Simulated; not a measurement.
# Er (P6_3/mmc): electron–phonon coupling and resistivity, part 2 of 3

How good a conductor is Er (P6_3/mmc) when only phonons scatter, and how much computing does the answer need?

DFT PBE, scalar-relativistic, plane waves, norm-conserving pseudopotentials, 4f of the trivalent lanthanide in the core.

So far. Step 2 (Relaxing cell and atoms): The largest force is now zero by symmetry and the largest stress component 0.029 GPa. Step 3 (Tight relaxation): The largest force is now zero by symmetry and the largest stress component 0.0016 GPa, small enough for phonons. The relaxed cell has a = 3.570, c = 5.529 Å (conventional setting).

## Step 4: Phonons by linear response: q 2×2×2, k 6×6×4

Couplings are defined for a stable lattice alone, so phonons come first.

The input, input.yaml:

```yaml
crystal:
  lattice:
    - [3.5702651627, 0.0, 0.0]
    - [-1.7851325814, 3.0919403292, 0.0]
    - [0.0, 0.0, 5.5290631365]
  atoms:
    - { symbol: Er, position: [0.3333333333, 0.6666666667, 0.25] }
    - { symbol: Er, position: [0.6666666667, 0.3333333333, 0.75] }
kpoints:
  mp_grid: { grid: [6, 6, 4] }
hamiltonian:
  xc: pbe
  pseudopotentials:
    kind: nc
    paw: { Er: "pseudopotentials/pbe/nc/lanthanide_3plus/Er.nc.paw" }
scf:
  occupations: { method: methfessel_paxton, width: 0.2 }
output:
  eigenvalues: true
phonons:
  method: dfpt
  qmesh: [2, 2, 2]
  temperatures: { t_max: 1000, t_step: 50 }
  qpath:
    path:
      - [[0.0, 0.0, 0.0], [0.5, 0.0, 0.0], [0.33333333, 0.33333333, 0.0], [0.0, 0.0, 0.0], [0.0, 0.0, 0.5], [0.5, 0.0, 0.5], [0.33333333, 0.33333333, 0.5], [0.0, 0.0, 0.5]]
      - [[0.5, 0.0, 0.5], [0.5, 0.0, 0.0]]
      - [[0.33333333, 0.33333333, 0.5], [0.33333333, 0.33333333, 0.0]]
    npoints: 10
```

Run with:

```console
> dft run input.yaml --threads 4 --pin off --max-ram 10240MiB --backend cpu --events-out ev --progress --plain --runs-dir out
```

Numbers of over 12 decimals in the logs are rounded to 6 here.

The log of the run:

```text
[...]
Crystal: 2 atoms, lattice volume = 61.036 Å³
Basis set: ecut = 761.918815 eV, 2917 PW (Γ), exchange–correlation on 72×72×100 points (8 copies of the dense FFT grid, shifted against one another)
Bands: 15, of which v1, the nominal top of the filled ones, is band 11 counted from 1 (10 counted from 0)
Symmetry: 24 space group operations
k-points: 21 of 144
[...]
SCF iter   1: F=—  HF=-2456.851826 eV  |F-HF|=—  |Δ(HF+E_count)|=         —  Δρ=1.36e-2  dr2=1.65e-1  ethr=3.10e-3  ⟨swp⟩=4.6  Hψ=1387  notcnv=0
[...]
SCF iter   8: F=-2456.817925 eV  HF=-2456.817925 eV  |F-HF|=9.09e-13  |Δ(HF+E_count)|=  4.00e-11  S|Δr|=    0.00e0  Δρ=1.07e-7  dr2=6.89e-12  ethr=1.00e-12  ⟨swp⟩=8.0  Hψ=1816  notcnv=0
SCF 1 converged in 8 iterations: F = -2456.817925 eV  dr2 = 6.89e-12
NSCF: frozen V_eff on 21 k-points
[...]
DFPT response loops at q = (0, 0, 0) (fractional): preconditioner auto → Kerker (q_TF=auto, 2.302 Å⁻¹) (partly filled bands, converged f_vac=0.000); β = 1.00, the filter's whole step (`scf.mixing.beta` (0.50) is not read by the response loops under this deck's `scf.mixing.preconditioner`; to damp them name `kerker` or `kerker_dos`, under which they read `scf.mixing.beta`, and type it under 1.00, their step now; both keys bind the ground state too); Broyden in place of MSR1
[...]
SCF converged after 8 iterations
Stability not checked: this state was not tested for a lower state beside it, because cold or Methfessel-Paxton smearing, or corrected tetrahedra, fill the levels in a way that the test cannot read (fill_not_monotonic; see scf.lower_state_search)
Free energy (F): -2456.817925 eV
[...]
Internal energy: -2456.813960 eV  (E = F + TS)
E sigma→0 (E₀):  -2456.816934 eV
Entropy (-TS):   -0.003965 eV (-1.982 meV/atom)
Fermi energy:    10.271123 eV
[...]
--- Band table (eV; the first three rows and the last of 21) ---
  k-point 0: bands = [... 7 lower, -14.1162, 4.7367, 7.9863, 11.3022, 12.1622, 12.1622, 12.6595, 12.9033]
  k-point 1: bands = [... 7 lower, -14.1872, 5.1971, 7.5949, 11.0219, 11.9777, 11.9777, 12.2088, 12.5327]
  k-point 2: bands = [... 7 lower, -14.2245, 6.3828, 6.3828, 11.3431, 11.3431, 12.0541, 12.0541, 12.0541]
  k-point 20: bands = [... 7 lower, -14.2313, 9.6362, 9.6362, 9.7892, 9.7892, 10.6927, 10.6927, 13.3779]
--- Phonons (Γ-DFPT): 2 representative perturbations + reference (Σ response iterations 5) ---
  ASR residual: 4.017e-5 → 0.000e0 eV/Å²; symmetrization residual: 1.580e-10 eV/Å²
  ASR residual per site (eV/Å²): 4.02e-5 4.02e-5
  Γ frequencies (cm⁻¹): 0.00 0.00 0.00 66.06 66.06 120.77
--- Phonons (arbitrary-q DFPT): 4 irreducible q on the 2×2×2 mesh ---
  q = [0.0000, 0.0000, 0.0000] (star 1, of the zone-centre solve; hermiticity 3.52e-11, symmetrization 1.76e-11): -0.00 0.00 0.00 66.06 66.06 120.77
  q = [0.0000, 0.0000, -0.5000] (star 1, 2 solved perturbations in 60 linear systems a pass and spin channel, the states on 39 of 144 k-point pairs; hermiticity 4.06e-9, symmetrization 2.03e-9, the responses' own estimated error 4.2e-4 eV/Å²): 50.18 50.18 50.18 50.18 84.72 84.72
  q = [0.0000, -0.5000, 0.0000] (star 3, 3 solved perturbations on 39 of 144 k-point pairs; hermiticity 6.81e-9, symmetrization 2.74e-10, the responses' own estimated error 4.0e-4 eV/Å²): 59.46 69.94 92.89 102.09 102.67 112.01
[...]
sum rule: each row above includes the acoustic sum rule's correction from the zone centre's row sums; it moved no ω² by more than (0.26 cm⁻¹)²
  mesh force constants: q→R imaginary residual 7.93e-18; ASR residual 4.017e-5 → 0.000e0 eV/Å²; symmetrization residual 5.773e-15 eV/Å²
  interpolated dispersion: 93 rows × 6 modes
  density of states and harmonic sums: on the 20×20×12 q-mesh, interpolated from the force constants of a 2×2×2 supercell (no non-analytic term)
  largest difference from the sums on the solved wave vectors: F 9.49e-2 eV, S 1.27e-4 and C_V 3.23e-5 eV/K
  zero-point energy: 0.029400 eV/cell   skipped modes (ω ≤ 0): 3   left out of the sums: 1.04e-4 of the cell's modes: C_V's classical limit lies that fraction below 3 k_B per atom; for a crystal, a wire or a layer, F and S can be off by more, and a phonons.interpolated_qmesh denser along its periods is the remedy for the sampling
```

It took 16 s on 4 threads of Arm Neoverse V2, shared host; peak memory 0.57 GiB.

This step gave:

```
zero point energy                                                              : 0.02940 eV/cell
share of imaginary modes in the plain interpolation between solved wavevectors : 0
highest frequency, solved or plainly interpolated                              : 120.8 cm⁻¹
Debye temperature (second moment)                                              : 152 K
```

Solved on the 2×2×2 mesh alone; all other wavevectors are interpolated. Phonon branches along the path, in cm⁻¹:

| point | branch 1 | branch 2 | branch 3 | branch 4 | branch 5 | branch 6 |
| --- | --- | --- | --- | --- | --- | --- |
| Γ | 0 | 0 | 0 | 66 | 66 | 121 |
| M | 60 | 70 | 93 | 102 | 103 | 112 |
| K | 84 | 94 | 94 | 95 | 95 | 105 |
| Γ | 0 | 0 | 0 | 66 | 66 | 121 |
| A | 50 | 50 | 50 | 50 | 85 | 85 |
| L | 68 | 68 | 76 | 76 | 97 | 97 |
| H | 66 | 66 | 86 | 86 | 96 | 96 |
| A | 50 | 50 | 50 | 50 | 85 | 85 |
| jump to L | 68 | 68 | 76 | 76 | 97 | 97 |
| M | 60 | 70 | 93 | 102 | 103 | 112 |
| jump to H | 66 | 66 | 86 | 86 | 96 | 96 |
| K | 84 | 94 | 94 | 95 | 95 | 105 |

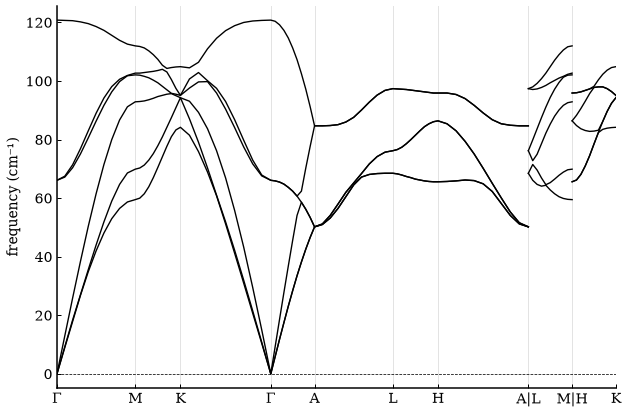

Phonon branches along the path.

Lowest modes at the softest wavevector of the mesh. Modes at q = (0.000, 0.000, 0.500):

| mode | frequency (cm⁻¹) |
| --- | --- |
| 1 | 50.2 |
| 2 | 50.2 |
| 3 | 50.2 |
| 4 | 50.2 |
| 5 | 84.7 |
| 6 | 84.7 |

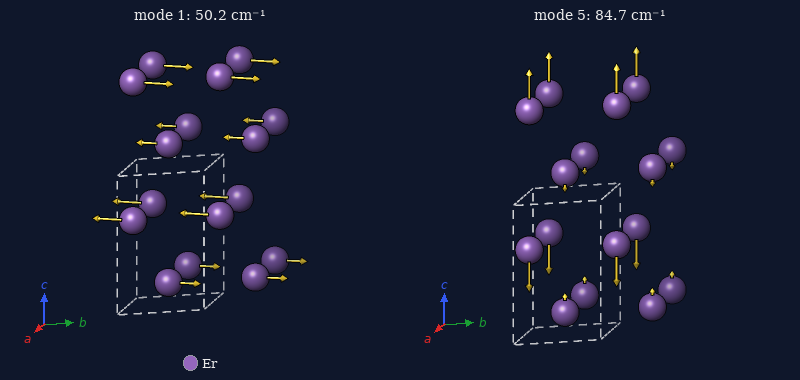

Displacement patterns of modes 1 and 5 at q = (0.000, 0.000, 0.500); arrows are exaggerated. 2×2×2 cells are drawn.

Among the solved wavevectors the lowest mode, translations apart, is 50.2 cm⁻¹, so these are real on this k mesh.

## Step 5: Coupling and resistivity: q 2×2×2, k 6×6×4, scattering 8×8×8

The cheapest meshes give a first estimate and the cost of a run.

Changes to input.yaml since step 4:

```diff
@@ -29 +29,6 @@
     npoints: 10
+  electrical_resistivity:
+    mesh: [8, 8, 8]
+    temperatures: [20.0, 50.0, 80.0, 100.0, 150.0, 200.0, 273.0, 300.0, 400.0, 500.0, 600.0, 800.0]
+  superconductivity: { mesh: [8, 8, 8], eliashberg_equations: false }
+  electron_occupations: "off"
```

The log of the run:

```text
[...]
Crystal: 2 atoms, lattice volume = 61.036 Å³
Basis set: ecut = 761.918815 eV, 2917 PW (Γ), exchange–correlation on 72×72×100 points (8 copies of the dense FFT grid, shifted against one another)
Bands: 15, of which v1, the nominal top of the filled ones, is band 11 counted from 1 (10 counted from 0)
Symmetry: 24 space group operations
k-points: 21 of 144
[...]
SCF iter   1: F=—  HF=-2456.851826 eV  |F-HF|=—  |Δ(HF+E_count)|=         —  Δρ=1.36e-2  dr2=1.65e-1  ethr=3.10e-3  ⟨swp⟩=4.6  Hψ=1387  notcnv=0
[...]
SCF iter   8: F=-2456.817925 eV  HF=-2456.817925 eV  |F-HF|=9.09e-13  |Δ(HF+E_count)|=  4.00e-11  S|Δr|=    0.00e0  Δρ=1.07e-7  dr2=6.89e-12  ethr=1.00e-12  ⟨swp⟩=8.0  Hψ=1816  notcnv=0
SCF 1 converged in 8 iterations: F = -2456.817925 eV  dr2 = 6.89e-12
[...]
SCF iter   1: F=—  HF=-2456.851826 eV  |F-HF|=—  |Δ(HF+E_count)|=         —  Δρ=1.36e-2  dr2=1.65e-1  ethr=3.10e-3  ⟨swp⟩=4.6  Hψ=1387  notcnv=0
[...]
SCF iter   8: F=-2456.817925 eV  HF=-2456.817925 eV  |F-HF|=1.36e-12  |Δ(HF+E_count)|=  4.27e-11  S|Δr|=    0.00e0  Δρ=1.07e-7  dr2=6.90e-12  ethr=1.00e-12  ⟨swp⟩=3.0  Hψ=865  notcnv=0
SCF 2 converged in 8 iterations: F = -2456.817925 eV  dr2 = 6.90e-12
[...]
SCF converged after 8 iterations
[...]
Free energy (F): -2456.817925 eV
[...]
Internal energy: -2456.813960 eV  (E = F + TS)
E sigma→0 (E₀):  -2456.816934 eV
Entropy (-TS):   -0.003965 eV (-1.982 meV/atom)
Fermi energy:    10.271123 eV
[...]
--- Band table (eV; the first three rows and the last of 21) ---
  k-point 0: bands = [... 7 lower, -14.1162, 4.7367, 7.9863, 11.3022, 12.1622, 12.1622, 12.6595, 12.9033]
  k-point 1: bands = [... 7 lower, -14.1872, 5.1971, 7.5949, 11.0219, 11.9777, 11.9777, 12.2088, 12.5327]
  k-point 2: bands = [... 7 lower, -14.2245, 6.3828, 6.3828, 11.3431, 11.3431, 12.0541, 12.0541, 12.0541]
  k-point 20: bands = [... 7 lower, -14.2313, 9.6362, 9.6362, 9.7892, 9.7892, 10.6927, 10.6927, 13.3779]
[...]
ASR residual: 1.961e-5 → 0.000e0 eV/Å²; symmetrization residual: 1.580e-10 eV/Å²
  ASR residual per site (eV/Å²): 1.96e-5 1.96e-5
  Γ frequencies (cm⁻¹): 0.00 0.00 0.00 66.06 66.06 120.77
--- Phonons (arbitrary-q DFPT): 4 irreducible q on the 2×2×2 mesh ---
[...]
interpolated dispersion: 93 rows × 6 modes
[...]
--- Electrical resistivity: potentials and phonons of a 2×2×2 supercell ---
  scattering by harmonic phonons alone, with no dipole-dipole term; scattering by other electrons, impurities, surfaces and spin disorder is left out, and so is spin–orbit coupling
  the resistivity is that of a variational response, whose dependence on the energy is improved iteratively
  at the Fermi level of each mesh (of a tensor a third of its trace):
           mesh   spin    states/(eV spin)  plasma energy (eV)         λ      λ_tr    ħω_log (meV)
          8×8×8                     1.7418              4.1817    0.5940    0.6537           9.176
          4×4×4                     2.0566              3.8800    0.6730    0.7903           9.259
  resistivity on the deck's mesh, µΩ·cm:
     T (K)       trace/3  mesh converged            xx            yy            zz    lowest order   relaxation time
     20.00     2.9223e-1              no     3.4562e-1     3.4562e-1     1.8544e-1       4.8303e-1         3.1469e-1
     50.00      4.8522e0              no      5.6739e0      5.6739e0      3.2090e0        5.3727e0          4.6427e0
     80.00      1.0469e1              no      1.2238e1      1.2238e1      6.9310e0        1.0912e1          9.8795e0
    100.00      1.4000e1              no      1.6363e1      1.6363e1      9.2740e0        1.4468e1          1.3188e1
    150.00      2.2439e1              no      2.6222e1      2.6222e1      1.4874e1        2.3082e1          2.1114e1
    200.00      3.0682e1              no      3.5856e1      3.5856e1      2.0334e1        3.1550e1          2.8861e1
    273.00      4.2685e1              no      4.9910e1      4.9910e1      2.8235e1        4.3924e1          4.0145e1
    300.00      4.7145e1              no      5.5143e1      5.5143e1      3.1149e1        4.8535e1          4.4341e1
    400.00      6.3846e1              no      7.4802e1      7.4802e1      4.1933e1        6.5866e1          6.0057e1
    500.00      8.0867e1              no      9.4930e1      9.4930e1      5.2740e1        8.3653e1          7.6085e1
    600.00      9.8191e1              no      1.1548e2      1.1548e2      6.3613e1        1.0189e2          9.2396e1
    800.00      1.3341e2              no      1.5727e2      1.5727e2      8.5685e1        1.3945e2          1.2553e2
  mean free path at 20 K (of a tensor a third of its trace): 465 nm by what each carries, 372 by the Fermi surface alone
  Hall coefficient in a weak field at 20 K (a third of the trace): -6.211e-11 m³/C (how far it moves between the two finest meshes is not known); by each state's relaxation time: -8.152e-11 m³/C; by a constant relaxation time: -4.514e-11 m³/C
[...]
the resistivity times a path that all electrons share, by the Fermi surface of the deck's mesh alone (a third of the trace): 1.094e-15 Ω·m²
  not converged in the mesh (λ; λ_tr; the resistivity at 20 K by 61.94 %; the resistivity at 50 K by 84.43 %; the resistivity at 80 K by 84.76 %; the resistivity at 100 K by 83.39 %; the resistivity at 150 K by 79.24 %; the resistivity at 200 K by 75.27 %; the resistivity at 273 K by 70.21 %; the resistivity at 300 K by 68.55 %; the resistivity at 400 K by 63.17 %; the resistivity at 500 K by 58.72 %; the resistivity [...]
  vibrations of 8 cells: unjudged by the run; compare a larger repeat
  the changes of the potential over all sites missed a rigid shift's by 0.00 % (the site terms' by 0.00 %)
  between the force constants' wavevectors the phonons are obtained by Fourier interpolation alone: phonons.electron_occupations is off
--- Superconductivity: potentials and phonons of a 2×2×2 supercell ---
  pairing by harmonic phonons, in the closed forms alone; spin fluctuations are left out, and so is spin–orbit coupling
           mesh         λ    ħω_log (meV)  μ* declared at (meV)
          8×8×8    0.5940           9.176                9.766
          4×4×4    0.6730           9.259                9.825
  λ by the species' shares of the modes' patterns: Er 0.5940
  transition temperature on the deck's mesh (K), isotropic and anisotropic, restricted to the Fermi surface (FSR) and over the full bandwidth (FBW), and the last with the density of states resolved in a narrower window:
        μ*   McMillan   Allen–Dynes      iso. FSR      iso. FBW    aniso. FSR    aniso. FBW  narrow window
      0.08      2.898         2.981             -             -             -             -              -
      0.10      2.362         2.423             -             -             -             -              -
      0.12      1.875         1.920             -             -             -             -              -
      0.13      1.651         1.689             -             -             -             -              -
      0.14      1.442         1.474             -             -             -             -              -
      0.16      1.068         1.090             -             -             -             -              -
      0.20      0.502         0.511             -             -             -             -              -
  not judged without the Eliashberg equations: between neighbouring meshes, the two finest first, λ moves by 13.30 %
  vibrations of 8 cells: unjudged by the run; compare a larger repeat
[...]
```

Elapsed: 59 s, on 4 threads; peak memory 1.1 GiB.

This step gave:

```yaml
resistivity_at_300_k: 47.15 μΩ cm, mean of the axes
coupling_constant_lambda: 0.594
density_of_states_at_the_fermi_level: 1.742 states/eV a spin and cell
log_mean_phonon_energy_omega_log: 9.176 meV
transport_coupling_constant_lambda_tr: 0.6534, 0.6534, 0.6544 (xx, yy, zz)
drude_plasma_energy: 3.731, 3.731, 4.961 eV (xx, yy, zz)
resistivity_times_mean_free_path: 13.04, 13.04, 6.733 × 10⁻¹⁶ Ω m² (xx, yy, zz)
second_moment_phonon_energy_omega: 9.766 meV
coupling_lambda_by_branch: 0.123, 0.116, 0.102, 0.0851, 0.094, 0.0738 (branches by rank of frequency)
```

Resistivity, by row:

| T (K) | ρ_xx (μΩ cm) | ρ_yy | ρ_zz | ρ by Ziman's lowest order, mean | ρ by relaxation times, mean | within 2 % of the coarser mesh |
| --- | --- | --- | --- | --- | --- | --- |
| 20 | 0.3456 | 0.3456 | 0.1854 | 0.483 | 0.3147 | no |
| 50 | 5.674 | 5.674 | 3.209 | 5.373 | 4.643 | no |
| 80 | 12.24 | 12.24 | 6.931 | 10.91 | 9.879 | no |
| 100 | 16.36 | 16.36 | 9.274 | 14.47 | 13.19 | no |
| 150 | 26.22 | 26.22 | 14.87 | 23.08 | 21.11 | no |
| 200 | 35.86 | 35.86 | 20.33 | 31.55 | 28.86 | no |
| 273 | 49.91 | 49.91 | 28.24 | 43.92 | 40.15 | no |
| 300 | 55.14 | 55.14 | 31.15 | 48.53 | 44.34 | no |
| 400 | 74.8 | 74.8 | 41.93 | 65.87 | 60.06 | no |
| 500 | 94.93 | 94.93 | 52.74 | 83.65 | 76.08 | no |
| 600 | 115.5 | 115.5 | 63.61 | 101.9 | 92.4 | no |
| 800 | 157.3 | 157.3 | 85.68 | 139.5 | 125.5 | no |

By its own test the run is not converged in the mesh. λ = 0.594 and 47.1 μΩ cm at 300 K. The run's own test puts 69 % between its two finest meshes on the component of the resistivity at 300 K that moves most, so it is not converged. By the run's own test λ moves by 13 % between its two finest scattering meshes.

## Step 6: Coupling and resistivity: q 3×3×2, k 9×9×4, scattering 12×12×8

The next rung changes the q mesh, which sets the reach of the force constants and couplings; the k mesh of the density and its response; the scattering mesh, which samples the Fermi surface; the phonon self-energy between the q points, now taken in.

Changes to input.yaml since step 5:

```diff
@@ -9,3 +9,3 @@
 kpoints:
-  mp_grid: { grid: [6, 6, 4] }
+  mp_grid: { grid: [9, 9, 4] }
 hamiltonian:
@@ -21,3 +21,3 @@
   method: dfpt
-  qmesh: [2, 2, 2]
+  qmesh: [3, 3, 2]
   temperatures: { t_max: 1000, t_step: 50 }
@@ -30,5 +30,4 @@
   electrical_resistivity:
-    mesh: [8, 8, 8]
+    mesh: [12, 12, 8]
     temperatures: [20.0, 50.0, 80.0, 100.0, 150.0, 200.0, 273.0, 300.0, 400.0, 500.0, 600.0, 800.0]
-  superconductivity: { mesh: [8, 8, 8], eliashberg_equations: false }
-  electron_occupations: "off"
+  superconductivity: { mesh: [12, 12, 8] }
```

The log of the run:

```text
[...]
Crystal: 2 atoms, lattice volume = 61.036 Å³
Basis set: ecut = 761.918815 eV, 2917 PW (Γ), exchange–correlation on 72×72×100 points (8 copies of the dense FFT grid, shifted against one another)
Bands: 15, of which v1, the nominal top of the filled ones, is band 11 counted from 1 (10 counted from 0)
Symmetry: 24 space group operations
k-points: 36 of 324
[...]
gaps at the Fermi level over the full bandwidth under μ* = 0.1, 0.621 K: 0.268 to 0.521 meV
[...]
not converged in the mesh (the transition temperature): between neighbouring meshes, the two finest first, λ moves by 1.36 % and the anisotropic transition temperature over the full bandwidth at μ* = 0.13 by 5.69 %; converged means that the two finest part by at most 2.00 % and 5.00 %
  vibrations of 18 cells: unjudged by the run; compare a larger repeat
[...]
[key lines of the parts left out:]
SCF converged after 7 iterations
Free energy (F): -2456.810141 eV
Fermi energy:    10.239447 eV
```

It took 2.9 min on 4 threads; peak memory 2.2 GiB; 11 min of CPU time.

Numbers from this step:

| Item | Value |
| --- | --- |
| zero point energy | 0.02996 eV/cell |
| highest frequency, solved or plainly interpolated | 120.3 cm⁻¹ |
| Debye temperature (second moment) | 155 K |
| resistivity at 300 K | 50.71 μΩ cm, mean of the axes |
| coupling constant λ | 0.6104 |
| density of states at the Fermi level | 1.621 states/eV a spin and cell |
| log mean phonon energy ħω_log | 8.632 meV |
| transport coupling constant λ_tr | 0.6772, 0.6772, 0.692 (xx, yy, zz) |
| Drude plasma energy | 3.638, 3.638, 5.038 eV (xx, yy, zz) |
| resistivity times mean free path | 13.93, 13.93, 6.842 × 10⁻¹⁶ Ω m² (xx, yy, zz) |
| second-moment phonon energy ħω₂ | 9.264 meV |
| coupling λ by branch | 0.148, 0.128, 0.103, 0.0872, 0.082, 0.0613 (branches by rank of frequency) |

Some states were left unconverged by the eigensolver. By its own test the run is not converged in the mesh. λ = 0.610 and 50.7 μΩ cm at 300 K, against 0.594 and 47.1 in the run with q 2×2×2, k 6×6×4, scattering 8×8×8 (+2.8 % and +7.6 %). The run's own test puts 39 % between its two finest meshes on the component of the resistivity at 300 K that moves most, more than that change.

(Part 2 of 3 ends here.)

[Logs are printed without paths, hosts, clocks, repeated set-up lines and the standing remarks that a program may print on its own settings, such as how far it seeks lower states.]

[Hosts, paths, dates, database ids (printed as entryN), source tags and the programs' standing remarks are cut or masked in the printed files.]
